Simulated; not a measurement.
# TiO2 (I4_1/amd): the host for defect calculations, part 2 of 2

Aim: the runs on the perfect crystal TiO2 (I4_1/amd) that a defect calculation needs first.

Plane-wave PAW DFT, r2SCAN; relaxation of the host's cell and atoms; PAW set soft_1 (the session's first sound run).

So far. Step 3 (Dielectric tensors of the host): The principal values of the electronic dielectric tensor are 6.30, 6.86 and 6.86. The principal values of the static dielectric tensor are 30.22, 65.68 and 65.68.

### 4. Defect free supercell relaxed in its symmetry

This step: plane-wave PAW DFT, r2SCAN; relaxation of the defect-free supercell in its symmetry; PAW set soft_1.

System of this step: TiO2 (I4_1/amd). The cell holds 96 atoms: 32 Ti and 64 O. Cell: a = 10.684 Å, b = 10.684 Å, c = 9.593 Å, α = 90.0°, β = 90.0°, γ = 90.0°.

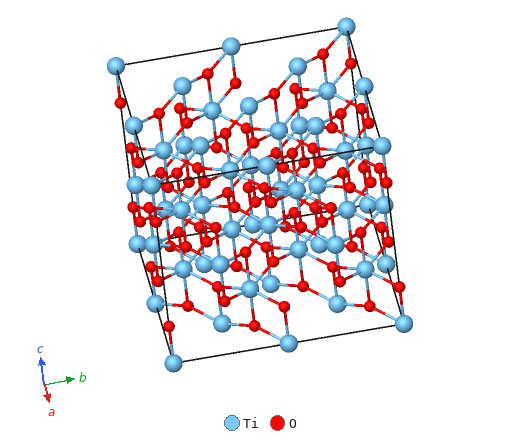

The cell of this step (titanium blue, oxygen red). Some periodic images of atoms are drawn too.

pristine.symmetric/input.yaml reads:

```yaml
crystal:
  lattice:
    - [7.5544556283, 7.5544556283, 0.0]
    - [-7.5544556283, 7.5544556283, 0.0]
    - [0.0, 0.0, 9.5930938415]
  atoms:
    - { symbol: Ti, position: [0.0, 0.0, 0.0] }
    - { symbol: Ti, position: [0.0, 0.25, 0.5] }
    - { symbol: Ti, position: [0.25, 0.0, 0.5] }
    - { symbol: Ti, position: [0.25, 0.25, 0.0] }
    - { symbol: Ti, position: [0.125, 0.125, 0.25] }
    - { symbol: Ti, position: [0.125, 0.375, 0.75] }
    - { symbol: Ti, position: [0.375, 0.125, 0.75] }
    - { symbol: Ti, position: [0.375, 0.375, 0.25] }
    - { symbol: O, position: [0.125, 0.125, 0.4571603797] }
    - { symbol: O, position: [0.125, 0.375, 0.9571603797] }
    - { symbol: O, position: [0.375, 0.125, 0.9571603797] }
    - { symbol: O, position: [0.375, 0.375, 0.4571603797] }
    - { symbol: O, position: [0.0, 0.0, 0.2071603797] }
    - { symbol: O, position: [0.0, 0.25, 0.7071603797] }
    - { symbol: O, position: [0.25, 0.0, 0.7071603797] }
    - { symbol: O, position: [0.25, 0.25, 0.2071603797] }
    - { symbol: O, position: [0.125, 0.125, 0.0428396203] }
    - { symbol: O, position: [0.125, 0.375, 0.5428396203] }
    - { symbol: O, position: [0.375, 0.125, 0.5428396203] }
    - { symbol: O, position: [0.375, 0.375, 0.0428396203] }
    - { symbol: O, position: [0.0, 0.0, 0.7928396203] }
    - { symbol: O, position: [0.0, 0.25, 0.2928396203] }
    - { symbol: O, position: [0.25, 0.0, 0.2928396203] }
    - { symbol: O, position: [0.25, 0.25, 0.7928396203] }
    - { symbol: Ti, position: [0.0, 0.5, 0.0] }
    - { symbol: Ti, position: [0.0, 0.75, 0.5] }
    - { symbol: Ti, position: [0.25, 0.5, 0.5] }
    - { symbol: Ti, position: [0.25, 0.75, 0.0] }
    - { symbol: Ti, position: [0.125, 0.625, 0.25] }
    - { symbol: Ti, position: [0.125, 0.875, 0.75] }
[... 60 atom lines left out ...]
    - { symbol: O, position: [0.875, 0.625, 0.5428396203] }
    - { symbol: O, position: [0.875, 0.875, 0.0428396203] }
    - { symbol: O, position: [0.5, 0.5, 0.7928396203] }
    - { symbol: O, position: [0.5, 0.75, 0.2928396203] }
    - { symbol: O, position: [0.75, 0.5, 0.2928396203] }
    - { symbol: O, position: [0.75, 0.75, 0.7928396203] }
basis:
  ecutwfc: 500
  xc_grid: 2
hamiltonian:
  xc: r2scan
  pseudopotentials: { kind: paw, paw: { folder: soft_1 } }
kpoints:
  mp_grid: { grid: [1, 1, 1] }
scf:
  occupations: { method: fermi_dirac, width: 0.01 }
  max_iter: 100
  lower_state_search: "off"
output:
  forces: true
relax:
  f_tol: 0.015
  max_steps: 60
  escape_saddle: false
checkpoint:
  write: "../pristine.symmetric.run"
  compress: false
  write_wavefunctions: false
  write_every: 100000
```

On the command line:

```sh
> dft run input.yaml --threads 32 --pin off --max-ram 131891MiB --backend cuda --events-out ev --progress --plain --runs-dir out
```

Numbers of over 12 decimals in the logs are rounded to 6 here.

What it wrote:

```text
[...]
device memory: the entry about to start is reckoned to put 4.5 GiB on a device that reports 182.5 GiB free
GPU FFT provider: cuFFT
GPU libraries: cuBLAS 13.8.1, cuFFT 12.4.0, cuSOLVER 12.3.2
GPU matrix products: emulated (plane waves: as basis.precision tells), large ones in fixed point in workspaces of 1.00 GiB
Crystal: 96 atoms, lattice volume = 1094.952 Å³
Basis set: ecut = 500 eV, 27819 PW (Γ), exchange–correlation on 160×160×144 points (8 copies of the dense FFT grid, shifted against one another)
Bands: 480, of which v1, the nominal top of the filled ones, is band 384 counted from 1 (383 counted from 0)
Symmetry: 256 space group operations
[...]
k-points: 1
[...]
GPU buffer pool allocated for 460800 grid points (all kernels)
GPU transforms: local potential and band sums: pruned to the plane-wave sphere, on 80×80×72
[...]
SCF iter   1: F=-116651.585818 eV  HF=-116684.616157 eV  |Δ(HF+E_count)|=         —  Δρ=7.84e-2  dr2=7.13e1  dr2_τ=1.16e1  Hψ=1571
[...]
SCF iter   8: F=-116682.169737 eV  HF=-116682.169737 eV  |Δ(HF+E_count)|=   1.11e-5  Δρ=8.91e-6  dr2=7.99e-7  dr2_τ=3.32e-8  Hψ=1241
SCF 1 converged in 8 iterations: F = -116682.169737 eV  dr2 = 7.99e-7
[...]
relax step   1: F+E_penalty+E_count = -116682.16973722 eV  Δ(F+E_penalty+E_count) = +0.000e0 eV  max|allowed force component| = 3.571e-3 eV/Å  Δτ_max = 0.0000 Å  (8 SCF iters, dr2 threshold 5.63e-6 eV, accepted)
[...]
SCF iter   4: F=-116682.169737 eV  HF=-116682.169737 eV  |Δ(HF+E_count)|=   9.85e-8  Δρ=5.23e-7  dr2=2.75e-9  dr2_τ=4.15e-10  Hψ=1089
SCF 2 converged in 4 iterations: F = -116682.169737 eV  dr2 = 2.75e-9
relax step   2: F+E_penalty+E_count = -116682.16973743 eV  Δ(F+E_penalty+E_count) = -2.017e-7 eV  max|allowed force component| = 3.561e-3 eV/Å  Δτ_max = 0.0000 Å  (4 SCF iters, accepted)
[...]
SCF iter   2: F=-116682.169737 eV  HF=-116682.169737 eV  |Δ(HF+E_count)|=  9.46e-10  Δρ=3.05e-7  dr2=1.32e-9  dr2_τ=3.88e-11  Hψ=740
SCF 3 converged in 2 iterations: F = -116682.169737 eV  dr2 = 1.32e-9
SCF converged after 2 iterations
Free energy (F): -116682.169737 eV
[...]
Internal energy: -116682.169737 eV  (E = F + TS)
E sigma→0 (E₀):  -116682.169737 eV
Fermi energy:    8.080383 eV
[...]
--- Relaxed structure (2 steps of the walk, 2 accepted, 0 SCFs on fresh bases) ---
  F+E_penalty+E_count = -116682.16973743 eV   max|allowed force component| = 3.561e-3 eV/Å
  atoms:
    - { symbol: Ti, position: [0.0, 0.0, 0.0] }
    - { symbol: Ti, position: [0.0, 0.250000, 0.500000] }
    - { symbol: Ti, position: [0.250000, 0.0, 0.500000] }
    - { symbol: Ti, position: [0.250000, 0.250000, 0.0] }
    - { symbol: Ti, position: [0.125000, 0.125000, 0.250000] }
    - { symbol: Ti, position: [0.125, 0.375000, 0.75] }
  [... 90 more lines of this table ...]
```

Run time: 2.3 s. Hardware: 1 × NVIDIA GB200 with 32 threads of Arm Neoverse V2, shared host; peak memory 1.4 GiB.

No atom moved by 0.005 Å in the relaxation.

### 5. Defect free supercell relaxed from displaced atoms

This step: plane-wave PAW DFT, r2SCAN; relaxation of the defect-free supercell from random displacements, a test of the host's stability; PAW set soft_1.

pristine.rattled/input.yaml, as its differences from pristine.symmetric/input.yaml of step 4:

```diff
@@ -59,6 +59,6 @@
   f_tol: 0.015
-  max_steps: 60
-  escape_saddle: false
+  max_steps: 120
+  random_displacement: { amplitude: 0.06, seed: 5637 }
 checkpoint:
-  write: "../pristine.symmetric.run"
+  write: "../pristine.rattled.run"
   compress: false
```

What it wrote:

```text
[...]
Crystal: 96 atoms, lattice volume = 1094.952 Å³
Basis set: ecut = 500 eV, 27819 PW (Γ), exchange–correlation on 160×160×144 points (8 copies of the dense FFT grid, shifted against one another)
Bands: 480, of which v1, the nominal top of the filled ones, is band 384 counted from 1 (383 counted from 0)
Symmetry: 1 space group operations
k-points: 1
[...]
SCF iter   1: F=-116648.160096 eV  HF=-116682.205007 eV  |Δ(HF+E_count)|=         —  Δρ=7.88e-2  dr2=7.26e1  dr2_τ=1.17e1  Hψ=1570
[...]
SCF iter   3: F=-116678.038579 eV  HF=-116679.245622 eV  |Δ(HF+E_count)|=   8.37e-1  Δρ=2.26e-2  dr2=6.34e0  dr2_τ=2.56e-1  Hψ=596
[...]
SCF 1 converged in 10 iterations: F = -116679.341500 eV  dr2 = 4.55e-6
[...]
relax step   1: F+E_penalty+E_count = -116679.34150007 eV  Δ(F+E_penalty+E_count) = +0.000e0 eV  max|allowed force component| = 2.711e0 eV/Å  Δτ_max = 0.0000 Å  (10 SCF iters, dr2 threshold 5.63e-6 eV, accepted)
[...]
relax step   2: F+E_penalty+E_count = -116681.59487682 eV  Δ(F+E_penalty+E_count) = -2.253e0 eV  max|allowed force component| = 9.562e-1 eV/Å  Δτ_max = 0.0670 Å  (7 SCF iters, dr2 threshold 1.00e-4 eV, accepted)
relax step   3: F+E_penalty+E_count = -116682.16300614 eV  Δ(F+E_penalty+E_count) = -5.681e-1 eV  max|allowed force component| = 7.973e-2 eV/Å  Δτ_max = 0.0631 Å  (7 SCF iters, dr2 threshold 5.71e-5 eV, accepted)
relax step   4: F+E_penalty+E_count = -116682.16999313 eV  Δ(F+E_penalty+E_count) = -6.987e-3 eV  max|allowed force component| = 3.560e-3 eV/Å  Δτ_max = 0.0133 Å  (7 SCF iters, dr2 threshold 3.97e-7 eV, accepted)
[...]
SCF iter   2: F=-116682.169993 eV  HF=-116682.169993 eV  |Δ(HF+E_count)|=   9.04e-8  Δρ=4.20e-6  dr2=1.61e-7  dr2_τ=1.02e-8  Hψ=492
SCF iter   3: F=-116682.169993 eV  HF=-116682.169993 eV  |Δ(HF+E_count)|=   5.73e-8  Δρ=2.74e-6  dr2=8.64e-8  dr2_τ=8.46e-9  Hψ=1101
SCF 5 converged in 3 iterations: F = -116682.169993 eV  dr2 = 8.64e-8
[...]
relax step   5: F+E_penalty+E_count = -116682.16999315 eV  Δ(F+E_penalty+E_count) = -2.273e-8 eV  max|allowed force component| = 3.485e-3 eV/Å  Δτ_max = 0.0000 Å  (3 SCF iters, accepted)
[...]
SCF iter   1: F=-116682.169993 eV  HF=-116682.169993 eV  |Δ(HF+E_count)|=         —  Δρ=2.75e-6  dr2=8.68e-8  dr2_τ=8.50e-9  Hψ=1753
[...]
SCF iter   2: F=-116682.169993 eV  HF=-116682.169993 eV  |Δ(HF+E_count)|=   7.36e-9  Δρ=1.07e-6  dr2=2.01e-8  dr2_τ=2.63e-9  Hψ=1286
SCF 6 converged in 2 iterations: F = -116682.169993 eV  dr2 = 2.01e-8
SCF converged after 2 iterations
Free energy (F): -116682.169993 eV
[...]
Internal energy: -116682.169993 eV  (E = F + TS)
E sigma→0 (E₀):  -116682.169993 eV
Fermi energy:    8.080138 eV
[...]
--- Forces (eV/Å), atoms counted from 1 ---
  atom   1  Ti     0.00199123     0.00240310    -0.00197779
  atom   2  Ti    -0.00089262     0.00105942    -0.00133470
  atom   3  Ti     0.00006692     0.00006195    -0.00203102
  atom   4  Ti     0.00080255     0.00009422    -0.00143013
  atom   5  Ti     0.00010406     0.00039924    -0.00306247
  atom   6  Ti    -0.00090734    -0.00038445    -0.00094905
  [... 90 more lines of this table ...]
  max |Σ_I F_I| component: 8.99e-2 eV/Å
--- Relaxed structure (5 steps of the walk, 5 accepted, 0 SCFs on fresh bases) ---
  F+E_penalty+E_count = -116682.16999315 eV   max|allowed force component| = 3.485e-3 eV/Å
  atoms:
    - { symbol: Ti, position: [-0.000484, 0.000438, -0.000556] }
    - { symbol: Ti, position: [-0.000357, 0.250432, 0.499470] }
    - { symbol: Ti, position: [0.249655, 0.000434, 0.499493] }
    - { symbol: Ti, position: [0.249533, 0.250430, -0.000507] }
    - { symbol: Ti, position: [0.124627, 0.125350, 0.249468] }
    - { symbol: Ti, position: [0.124640, 0.375456, 0.749472] }
  [... 90 more lines of this table ...]
```

Run time: 3.9 s. Hardware: 1 × NVIDIA GB200 with 32 threads; peak memory 1.4 GiB.

The steps of the relaxation:

| step | energy less that of the first step (eV) | largest force component (eV/Å) |
| --- | --- | --- |
| 1 | 0.0000 | 2.7112 |
| 2 | -2.2534 | 0.9562 |
| 3 | -2.8215 | 0.0797 |
| 4 | -2.8285 | 0.0036 |
| 5 | -2.8285 | 0.0035 |

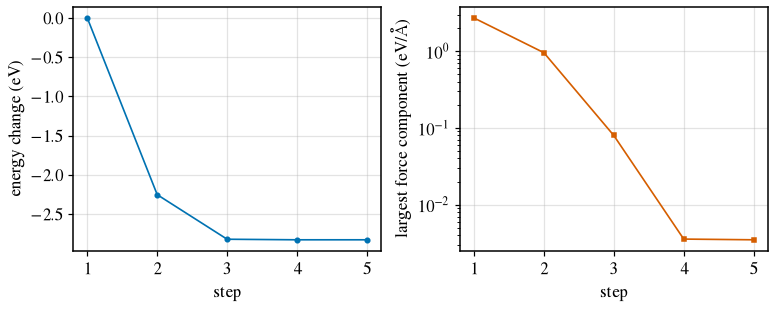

Energy and largest force along the relaxation.

The relaxation ends 29 meV an atom lower than the displaced start, with a largest force component of 0.0035 eV/Å.

### 6. Host on a dense mesh

This step: plane-wave PAW DFT, r2SCAN; single point of the defect-free host, a test of the k-point sampling; PAW set soft_1.

System of this step: TiO2 (I4_1/amd). The structure is tetragonal, space group I4_1/amd (No. 141). Conventional cell: a = 3.777 Å, b = 3.777 Å, c = 9.593 Å, α = 90.00°, β = 90.00°, γ = 90.00°. Nearest to Ti lie 6 O at 1.93 to 1.99 Å. Nearest to O lie 3 Ti at 1.93 to 1.99 Å. Farther neighbours and most contacts between anions are not listed.

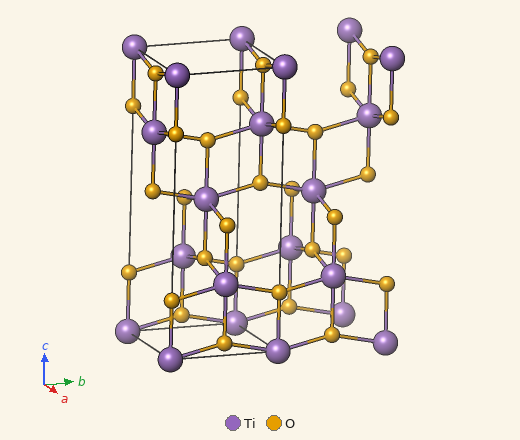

The cell of this step (titanium purple, oxygen orange). 1×2×1 conventional cells are drawn. Some periodic images of atoms are drawn too.

dense/input.yaml reads:

```yaml
crystal:
  lattice:
    - [-1.8886139071, 1.8886139071, 4.7965469208]
    - [1.8886139071, -1.8886139071, 4.7965469208]
    - [1.8886139071, 1.8886139071, -4.7965469208]
  atoms:
    - { symbol: Ti, position: [0.0, 0.0, 0.0] }
    - { symbol: Ti, position: [0.75, 0.25, 0.5] }
    - { symbol: O, position: [0.9571603797, 0.4571603797, 0.5] }
    - { symbol: O, position: [0.2071603797, 0.2071603797, 0.0] }
    - { symbol: O, position: [0.5428396203, 0.0428396203, 0.5] }
    - { symbol: O, position: [0.7928396203, 0.7928396203, 0.0] }
basis:
  ecutwfc: 500
  xc_grid: 2
hamiltonian:
  xc: r2scan
  pseudopotentials: { kind: paw, paw: { folder: soft_1 } }
kpoints:
  mp_grid: { grid: [10, 10, 10] }
scf:
  occupations: { method: fermi_dirac, width: 0.01 }
  max_iter: 100
  lower_state_search: "off"
checkpoint:
  write: "../dense.run"
  compress: false
  write_wavefunctions: false
  write_every: 100000
```

What it wrote:

```text
[...]
GPU FFT provider: cuFFT
GPU libraries: cuBLAS 13.8.1, cuFFT 12.4.0, cuSOLVER 12.3.2
[...]
Crystal: 6 atoms, lattice volume = 68.434 Å³
Basis set: ecut = 500 eV, 1693 PW (Γ), FFT grids on a1+a3, a2+a3, a3, exchange–correlation on 60×60×90 points (8 copies of the dense FFT grid, shifted against one another)
Bands: 30, of which v1, the nominal top of the filled ones, is band 24 counted from 1 (23 counted from 0)
Symmetry: 16 space group operations
[...]
k-points: 102 of 1000
[...]
GPU buffer pool allocated for 40500 grid points (all kernels)
GPU transforms: local potential: pruned to the plane-wave sphere, on 27×27×45; band sums: pruned to the plane-wave sphere, on 30×30×45
[...]
SCF iter   1: F=-7290.806276 eV  HF=-7292.803289 eV  |Δ(HF+E_count)|=         —  Δρ=7.77e-2  dr2=4.37e0  dr2_τ=7.13e-1  Hψ=11670
[...]
SCF iter   8: F=-7292.659339 eV  HF=-7292.659339 eV  |Δ(HF+E_count)|=   2.54e-7  Δρ=6.29e-6  dr2=1.33e-8  dr2_τ=2.66e-9  Hψ=9158
SCF 1 converged in 8 iterations: F = -7292.659339 eV  dr2 = 1.33e-8
[...]
SCF converged after 8 iterations
Free energy (F): -7292.659339 eV
[...]
Internal energy: -7292.659339 eV  (E = F + TS)
E sigma→0 (E₀):  -7292.659339 eV
Fermi energy:    8.101250 eV
[...]
```

Elapsed: 1.6 s, on 1 × NVIDIA GB200 with 32 threads; peak memory 1.1 GiB.

### 7. Defect free supercell at the zone centre

System of this step: TiO2 (I4_1/amd). The cell holds 96 atoms: 32 Ti and 64 O. Cell: a = 10.684 Å, b = 10.684 Å, c = 9.593 Å, α = 90.0°, β = 90.0°, γ = 90.0°.

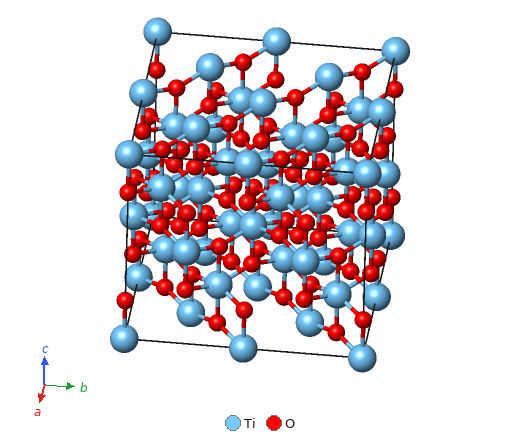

The cell of this step (titanium blue, oxygen red). Some periodic images of atoms are drawn too.

pristine.sampling_gamma/input.yaml, as its differences from pristine.rattled/input.yaml of step 5:

```diff
@@ -55,10 +55,4 @@
   lower_state_search: "off"
-output:
-  forces: true
-relax:
-  f_tol: 0.015
-  max_steps: 120
-  random_displacement: { amplitude: 0.06, seed: 5637 }
 checkpoint:
-  write: "../pristine.rattled.run"
+  write: "../pristine.sampling_gamma.run"
   compress: false
```

What it wrote:

```text
[...]
GPU FFT provider: cuFFT
GPU libraries: cuBLAS 13.8.1, cuFFT 12.4.0, cuSOLVER 12.3.2
[...]
Crystal: 96 atoms, lattice volume = 1094.952 Å³
Basis set: ecut = 500 eV, 27819 PW (Γ), exchange–correlation on 160×160×144 points (8 copies of the dense FFT grid, shifted against one another)
Bands: 480, of which v1, the nominal top of the filled ones, is band 384 counted from 1 (383 counted from 0)
Symmetry: 256 space group operations
[...]
k-points: 1
[...]
GPU buffer pool allocated for 460800 grid points (all kernels)
[...]
SCF iter   1: F=-116651.585879 eV  HF=-116684.616162 eV  |Δ(HF+E_count)|=         —  Δρ=7.84e-2  dr2=7.13e1  dr2_τ=1.16e1  Hψ=1571
[...]
SCF iter   9: F=-116682.169737 eV  HF=-116682.169737 eV  |Δ(HF+E_count)|=   5.72e-7  Δρ=1.59e-6  dr2=2.98e-8  dr2_τ=1.19e-9  Hψ=978
SCF 1 converged in 9 iterations: F = -116682.169737 eV  dr2 = 2.98e-8
[...]
SCF converged after 9 iterations
Free energy (F): -116682.169737 eV
[...]
Internal energy: -116682.169737 eV  (E = F + TS)
E sigma→0 (E₀):  -116682.169737 eV
Fermi energy:    8.080391 eV
[...]
```

The job ended after 1.6 s (1 × NVIDIA GB200 with 32 threads; peak memory 1.4 GiB).

### 8. Summary of results

| Quantity | Value |
| --- | --- |
| primitive cell vectors, lengths | 5.490, 5.490, 5.490 Å |
| electronic dielectric constant | principal values (6.30, 6.86, 6.86) |
| static dielectric constant | principal values (30.22, 65.68, 65.68) |
| gap on the k-mesh of the response run (PBEsol) | 2.11 eV |
| supercell relaxed in its symmetry less the displaced and relaxed one | 0.000 eV |
| energy an atom at the zone centre alone less that on the dense mesh | 0.004 eV |

In words: Step 5: The energy fell by 2.828 eV from the randomly displaced start; the atoms end within 0.005 Å of the sites as typed, once the mean shift is taken out. The displaced cell ends within 0.01 eV of the symmetric one relaxed in its symmetry, so no lower structure shows in this supercell. The k-mesh can miss the band edges, so this gap is an upper bound at this level. All at zero temperature.

Computed beside measured:

| quantity | measured | r2SCAN | PBEsol |
| --- | --- | --- | --- |
| lattice constant a (Å) | 3.782 | 3.777 (-0.1 %) | - |
| lattice constant c (Å) | 9.502 | 9.593 (+1.0 %) | - |
| band gap (gap on the k-mesh) (eV) | 3.293 | 2.55 (-0.74 eV) | 2.11 (-1.19 eV) |

Measured values from pmc:7952686 (2021) and pmc:11477903 (2024).

How well it matches: The lattice constant a is off by -0.1 %: good agreement. The lattice constant c is off by +1.0 %: fair agreement. For the band gap, of the levels listed nearest comes r2SCAN (-0.74 eV) and farthest PBEsol (-1.19 eV). Local and semilocal functionals usually give gaps below the measured ones. The computed gap is read on a k-mesh, which can miss the band edges. An optical gap can lie under the band gap by the exciton's binding. Zero-point and thermal motion shift the measured gap. The grades are ours: good and fair within 0.7 and 1.5 % for the lattice constant a and 0.8 and 2 % for the lattice constant c. For lattice constants the calculation has a static lattice, without zero-point motion or thermal expansion.

[Logs are printed without paths, hosts, clocks, repeated set-up lines and the standing remarks that a program may print on its own settings, such as how far it seeks lower states.]

[Hosts, paths, dates, database ids (printed as entryN), source tags and the programs' standing remarks are cut or masked in the printed files.]

[Runs of the host that timed out are not shown.]

[For some hosts the program warned that the k-mesh of the response run may be too coarse for force constants and the static dielectric constant; such warnings are not always shown.]
